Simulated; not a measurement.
# TaCl+ (doublet): PBE, BLYP, r2SCAN, B97M-V, PBE0, B3LYP, wB97M-V, B2PLYP over vertical gaps between states, def2-QZVPP

How well do these functionals follow the top wave-function level for TaCl+ (doublet) over vertical gaps between states?

Program: an electronic-structure code, Gaussian basis. Level of theory: def2-QZVPP, all electrons in the functionals, frozen cores in the correlation of double hybrids and RPA. These are calculated values, not measurements.

The runs, in order: PBE, BLYP, r2SCAN, B97M-V, PBE0, B3LYP, wB97M-V, B2PLYP, at charge 1, doublet; charge 1, quartet.

## 1. The system

The geometry is a PBE0/def2-TZVP stationary point (not a proven minimum). No spin-orbit coupling is included. Elements past krypton take def2 core potentials.

2 atoms, charge 1, spin multiplicity 2.

Atoms are counted from 1 here; the program's logs count them from 0.

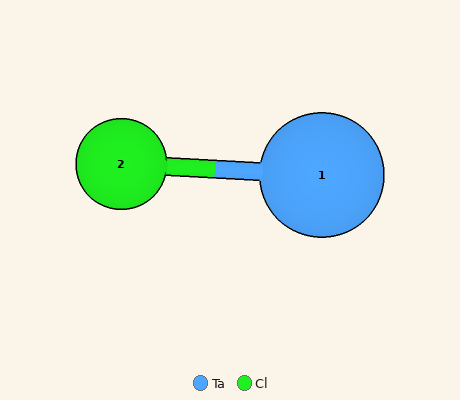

The structure; tantalum blue, chlorine green; atoms are numbered from 1 in the order of the file.

No dispersion term is added; B97M-V, wB97M-V hold VV10 nonlocal correlation. B3LYP takes the VWN-RPA correlation.

The geometry shown and the zero of energy belong to the point charge 1, doublet. The yardstick, UCCSD(T), and other wave-function levels (R restricted, U unrestricted, valence and pair active spaces) come from earlier runs.

## 2. PBE, charge 1, doublet

in.yaml reads:

```yaml
crystal:
  periodic: [false, false, false]
  atoms:
    - {symbol: Ta, position_ang: [0.000000, 0.000000, 0.000000]}
    - {symbol: Cl, position_ang: [0.000000, 0.000000, 2.155600]}
basis:
  gaussian: {orbitals: "def2-QZVPP.json"}
total_charge: 1
magnetization: {spin_polarized: true, initial_magnetization: 1}
hamiltonian: {xc: {name: PBE}}
output: {orbitals: {seedname: orbitals}}
```

On the command line:

```bash
$ dft run in.yaml --threads 2 --pin off --events-out ev --progress --plain --max-ram 24576MiB --backend cuda --devices 0, --max-vram 18GiB
```

The log of the run:

```text
Functional definition: PBE
  name "PBE"
  cite "Perdew, Burke & Ernzerhof, Phys. Rev. Lett. 77, 3865 (1996) doi:10.1103/PhysRevLett.77.3865"
  parent pbe
  parameter kappa = 0.804
  parameter beta = 0.06672455060314922
  exchange = pbe_x(kappa = kappa, mu = beta*pi^2/3)
  correlation = pbe_c(beta = beta)
720 factors; their error is unknown
mean field evaluation 1: about -14047.4223 eV, gradient 4.4e1 eV
mean field evaluation 2: about -13858.0434 eV, gradient 1.4e2 eV
mean field evaluation 4: about -14053.9874 eV, gradient 3.7e1 eV
mean field evaluation 8: about -14060.9914 eV, gradient 8.8e-2 eV
mean field evaluation 16: about -14060.9866 eV, gradient 2.6e-5 eV
mean field evaluation 32: about -14060.9884 eV, gradient 8.0e-6 eV
mean field evaluation 64: about -14060.5978 eV, gradient 1.3e0 eV
mean field evaluation 96: about -14060.1860 eV, gradient 5.4e0 eV
mean field evaluation 128: about -14060.6703 eV, gradient 6.6e-1 eV
mean field evaluation 160: about -14059.9128 eV, gradient 6.7e-1 eV
mean field -14060.98841512 eV, -516.7317933754 hartree, gradient 8.0e-6 eV, S^2 1.560516; 16 other end points of the search recorded, 0 dependent functions left out
reference -14060.98845018 eV, -516.7317946640 hartree; 15, 14 occupied and 136, 137 virtual orbitals, 720 factors
Total energy: -14060.98845018 eV, -516.7317946640 hartree
```

Wall time 18 s (1 × H100 (card shared with other runs) with 2 threads of AMD EPYC 7R13, shared host); peak host memory 0.81 GiB.

From the report: ⟨S²⟩ of the determinant 1.561 (pure doublet: 0.75). The determinant is far from a pure spin state, so its energy mixes those of several spin states (harmless only where they are near-degenerate, as at dissociation).

## 3. PBE, charge 1, quartet

in.yaml: that of step 2 with these lines changed.

```diff
@@ -8,3 +8,3 @@
 total_charge: 1
-magnetization: {spin_polarized: true, initial_magnetization: 1}
+magnetization: {spin_polarized: true, initial_magnetization: 3}
 hamiltonian: {xc: {name: PBE}}
```

Same command.

The log of the run (excerpt; [...] marks lines left out):

```text
Functional definition: PBE
  name "PBE"
  cite "Perdew, Burke & Ernzerhof, Phys. Rev. Lett. 77, 3865 (1996) doi:10.1103/PhysRevLett.77.3865"
  parent pbe
[...]
720 factors; their error is unknown
[...]
mean field -14061.35909623 eV, -516.7454156548 hartree, gradient 7.4e-6 eV, S^2 3.764007; 18 other end points of the search recorded, 0 dependent functions left out
reference -14061.35913488 eV, -516.7454170752 hartree; 16, 13 occupied and 135, 138 virtual orbitals, 720 factors
Total energy: -14061.35913488 eV, -516.7454170752 hartree
```

It took 11 s on 1 × H100 (card shared with other runs) with 2 threads of AMD EPYC 7R13, shared host; peak host memory 0.81 GiB.

From the report: ⟨S²⟩ of the determinant 3.764 (pure quartet: 3.75).

From charge 1, doublet: -0.371 eV.

## 4. BLYP, charge 1, doublet

in.yaml: that of step 3 with these lines changed.

```diff
@@ -8,4 +8,3 @@
 total_charge: 1
-magnetization: {spin_polarized: true, initial_magnetization: 3}
-hamiltonian: {xc: {name: PBE}}
-output: {orbitals: {seedname: orbitals}}
+magnetization: {spin_polarized: true, initial_magnetization: 1}
+hamiltonian: {xc: {name: BLYP}}
```

Same command.

The log of the run (excerpt; [...] marks lines left out):

```text
Functional definition: BLYP
  name "BLYP"
  cite "Becke, Phys. Rev. A 38, 3098 (1988) doi:10.1103/PhysRevA.38.3098"
  cite "Lee, Yang & Parr, Phys. Rev. B 37, 785 (1988) doi:10.1103/PhysRevB.37.785"
[...]
720 factors; their error is unknown
[...]
mean field -14065.06637280 eV, -516.8816555561 hartree, gradient 7.1e-6 eV, S^2 1.470604; 15 other end points of the search recorded, 0 dependent functions left out
reference -14065.06662695 eV, -516.8816648959 hartree; 15, 14 occupied and 136, 137 virtual orbitals, 720 factors
Total energy: -14065.06662695 eV, -516.8816648959 hartree
```

Run time: 30 s. Hardware: 1 × H100 (card shared with other runs) with 2 threads of AMD EPYC 7R13, shared host; peak host memory 0.82 GiB.

From the report: ⟨S²⟩ of the determinant 1.471 (pure doublet: 0.75). The determinant is far from a pure spin state, so its energy mixes those of several spin states (harmless only where they are near-degenerate, as at dissociation).

## 5. BLYP, charge 1, quartet

in.yaml: that of step 4 with these lines changed.

```diff
@@ -8,3 +8,3 @@
 total_charge: 1
-magnetization: {spin_polarized: true, initial_magnetization: 1}
+magnetization: {spin_polarized: true, initial_magnetization: 3}
 hamiltonian: {xc: {name: BLYP}}
```

Launched as before.

The log of the run (excerpt; [...] marks lines left out):

```text
Functional definition: BLYP
  name "BLYP"
  cite "Becke, Phys. Rev. A 38, 3098 (1988) doi:10.1103/PhysRevA.38.3098"
  cite "Lee, Yang & Parr, Phys. Rev. B 37, 785 (1988) doi:10.1103/PhysRevB.37.785"
[...]
720 factors; their error is unknown
[...]
mean field -14065.24239376 eV, -516.8881242068 hartree, gradient 4.4e-7 eV, S^2 3.756902; 17 other end points of the search recorded, 0 dependent functions left out
reference -14065.24264965 eV, -516.8881336109 hartree; 16, 13 occupied and 135, 138 virtual orbitals, 720 factors
Total energy: -14065.24264965 eV, -516.8881336109 hartree
```

It took 11 s on 1 × H100 (card shared with other runs) with 2 threads of AMD EPYC 7R13, shared host; peak host memory 0.82 GiB.

From the report: ⟨S²⟩ of the determinant 3.757 (pure quartet: 3.75).

From charge 1, doublet: -0.176 eV.

## 6. r2SCAN, charge 1, doublet

in.yaml: that of step 5 with these lines changed.

```diff
@@ -8,3 +8,3 @@
 total_charge: 1
-magnetization: {spin_polarized: true, initial_magnetization: 3}
-hamiltonian: {xc: {name: BLYP}}
+magnetization: {spin_polarized: true, initial_magnetization: 1}
+hamiltonian: {xc: {name: r2SCAN}}
```

Launched as before.

The log of the run (excerpt; [...] marks lines left out):

```text
Functional definition: r2SCAN
  name "r2SCAN"
  cite "Furness, Kaplan, Ning, Perdew & Sun, J. Phys. Chem. Lett. 11, 8208 (2020) doi:10.1021/acs.jpclett.0c02405"
  cite "Furness, Kaplan, Ning, Perdew & Sun, J. Phys. Chem. Lett. 11, 9248 (2020) doi:10.1021/acs.jpclett.0c03077"
  parent r2scan
[...]
720 factors; their error is unknown
[...]
mean field -14065.37426254 eV, -516.8929702952 hartree, gradient 5.1e-6 eV, S^2 1.649791; 18 other end points of the search recorded, 0 dependent functions left out
reference -14065.37427584 eV, -516.8929707839 hartree; 15, 14 occupied and 136, 137 virtual orbitals, 720 factors
Total energy: -14065.37427584 eV, -516.8929707839 hartree
```

It took 21 s on 1 × H100 (card shared with other runs) with 2 threads of AMD EPYC 7R13, shared host; peak host memory 0.85 GiB.

From the report: ⟨S²⟩ of the determinant 1.650 (pure doublet: 0.75). The determinant is far from a pure spin state, so its energy mixes those of several spin states (harmless only where they are near-degenerate, as at dissociation).

## 7. r2SCAN, charge 1, quartet

in.yaml: that of step 6 with these lines changed.

```diff
@@ -8,3 +8,3 @@
 total_charge: 1
-magnetization: {spin_polarized: true, initial_magnetization: 1}
+magnetization: {spin_polarized: true, initial_magnetization: 3}
 hamiltonian: {xc: {name: r2SCAN}}
```

Launched as before.

The log of the run (excerpt; [...] marks lines left out):

```text
Functional definition: r2SCAN
  name "r2SCAN"
  cite "Furness, Kaplan, Ning, Perdew & Sun, J. Phys. Chem. Lett. 11, 8208 (2020) doi:10.1021/acs.jpclett.0c02405"
  cite "Furness, Kaplan, Ning, Perdew & Sun, J. Phys. Chem. Lett. 11, 9248 (2020) doi:10.1021/acs.jpclett.0c03077"
  parent r2scan
[...]
720 factors; their error is unknown
[...]
mean field -14065.79503362 eV, -516.9084333472 hartree, gradient 1.7e-5 eV, S^2 3.764574; 20 other end points of the search recorded, 0 dependent functions left out
reference -14065.79504678 eV, -516.9084338309 hartree; 16, 13 occupied and 135, 138 virtual orbitals, 720 factors
Total energy: -14065.79504678 eV, -516.9084338309 hartree
```

Run time: 12 s. Hardware: 1 × H100 (card shared with other runs) with 2 threads of AMD EPYC 7R13, shared host; peak host memory 0.84 GiB.

From the report: ⟨S²⟩ of the determinant 3.765 (pure quartet: 3.75).

From charge 1, doublet: -0.421 eV.

## 8. B97M-V, charge 1, doublet

in.yaml: that of step 7 with these lines changed.

```diff
@@ -8,3 +8,3 @@
 total_charge: 1
-magnetization: {spin_polarized: true, initial_magnetization: 3}
-hamiltonian: {xc: {name: r2SCAN}}
+magnetization: {spin_polarized: true, initial_magnetization: 1}
+hamiltonian: {xc: {name: B97M-V}}
```

Same command.

The log of the run (excerpt; [...] marks lines left out):

```text
Functional definition: B97M-V
  name "B97M-V"
  cite "Mardirossian & Head-Gordon, J. Chem. Phys. 142, 074111 (2015) doi:10.1063/1.4907719"
  cite "Becke, J. Chem. Phys. 107, 8554 (1997) doi:10.1063/1.475007"
  cite "Vydrov & Van Voorhis, J. Chem. Phys. 133, 244103 (2010) doi:10.1063/1.3521275"
  # Of w^i u^j: cxij and so on, Table III.
[...]
  gx(w, u) = cx00 + cx01*u + cx02*u^2 + (cx10 + cx11*u)*w
  gss(w, u) = css00 + css02*u^2 + css10*w + (css32*w^3 + css42*w^4)*u^2
  gos(w, u) = cos00 + cos01*u + cos03*u^3 + cos10*w + cos32*w^3*u^2
[...]
      + integral(e_c_pw_mod_opposite_spin*gos(b97_w_opposite, b97_u_opposite)) + vv10(b, c)
720 factors; their error is unknown
[...]
mean field -14061.97842291 eV, -516.7681754907 hartree, gradient 2.9e-6 eV, S^2 1.481374; 16 other end points of the search recorded, 0 dependent functions left out
reference -14061.97847539 eV, -516.7681774194 hartree; 15, 14 occupied and 136, 137 virtual orbitals, 720 factors
Total energy: -14061.97847539 eV, -516.7681774194 hartree
```

It took 32 s on 1 × H100 (card shared with other runs) with 2 threads of AMD EPYC 7R13, shared host; peak host memory 0.95 GiB.

From the report: ⟨S²⟩ of the determinant 1.481 (pure doublet: 0.75). The determinant is far from a pure spin state, so its energy mixes those of several spin states (harmless only where they are near-degenerate, as at dissociation).

## 9. B97M-V, charge 1, quartet

in.yaml: that of step 8 with these lines changed.

```diff
@@ -8,3 +8,3 @@
 total_charge: 1
-magnetization: {spin_polarized: true, initial_magnetization: 1}
+magnetization: {spin_polarized: true, initial_magnetization: 3}
 hamiltonian: {xc: {name: B97M-V}}
```

Launched as before.

The log of the run (excerpt; [...] marks lines left out):

```text
Functional definition: B97M-V
  name "B97M-V"
  cite "Mardirossian & Head-Gordon, J. Chem. Phys. 142, 074111 (2015) doi:10.1063/1.4907719"
  cite "Becke, J. Chem. Phys. 107, 8554 (1997) doi:10.1063/1.475007"
  cite "Vydrov & Van Voorhis, J. Chem. Phys. 133, 244103 (2010) doi:10.1063/1.3521275"
  # Of w^i u^j: cxij and so on, Table III.
[...]
  gx(w, u) = cx00 + cx01*u + cx02*u^2 + (cx10 + cx11*u)*w
  gss(w, u) = css00 + css02*u^2 + css10*w + (css32*w^3 + css42*w^4)*u^2
  gos(w, u) = cos00 + cos01*u + cos03*u^3 + cos10*w + cos32*w^3*u^2
[...]
      + integral(e_c_pw_mod_opposite_spin*gos(b97_w_opposite, b97_u_opposite)) + vv10(b, c)
720 factors; their error is unknown
[...]
mean field -14062.42689790 eV, -516.7846566427 hartree, gradient 9.7e-6 eV, S^2 3.766148; 17 other end points of the search recorded, 0 dependent functions left out
reference -14062.42695501 eV, -516.7846587413 hartree; 16, 13 occupied and 135, 138 virtual orbitals, 720 factors
Total energy: -14062.42695501 eV, -516.7846587413 hartree
```

Run time: 14 s. Hardware: 1 × H100 (card shared with other runs) with 2 threads of AMD EPYC 7R13, shared host; peak host memory 0.96 GiB.

From the report: ⟨S²⟩ of the determinant 3.766 (pure quartet: 3.75).

From charge 1, doublet: -0.448 eV.

## 10. PBE0, charge 1, doublet

in.yaml: that of step 9 with these lines changed.

```diff
@@ -8,3 +8,4 @@
 total_charge: 1
-magnetization: {spin_polarized: true, initial_magnetization: 3}
-hamiltonian: {xc: {name: B97M-V}}
+magnetization: {spin_polarized: true, initial_magnetization: 1}
+hamiltonian: {xc: {name: PBE0}}
+output: {orbitals: {seedname: orbitals}}
```

Same command.

The log of the run (excerpt; [...] marks lines left out):

```text
Functional definition: PBE0
  name "PBE0"
  cite "Adamo & Barone, J. Chem. Phys. 110, 6158 (1999) doi:10.1063/1.478522"
  cite "Perdew, Burke & Ernzerhof, Phys. Rev. Lett. 77, 3865 (1996) doi:10.1103/PhysRevLett.77.3865"
  parent pbe
[...]
835 factors; their error is unknown
[...]
mean field -14060.85020703 eV, -516.7267143218 hartree, gradient 9.6e-6 eV, S^2 1.608792; 9 other end points of the search recorded, 0 dependent functions left out
reference -14060.85023285 eV, -516.7267152708 hartree; 15, 14 occupied and 136, 137 virtual orbitals, 835 factors
Total energy: -14060.85023285 eV, -516.7267152708 hartree
```

Run time: 14 s. Hardware: 1 × H100 (card shared with other runs) with 2 threads of AMD EPYC 7R13, shared host; peak host memory 0.83 GiB.

From the report: ⟨S²⟩ of the determinant 1.609 (pure doublet: 0.75). The determinant is far from a pure spin state, so its energy mixes those of several spin states (harmless only where they are near-degenerate, as at dissociation).

(Continued in part 2 of 2.)
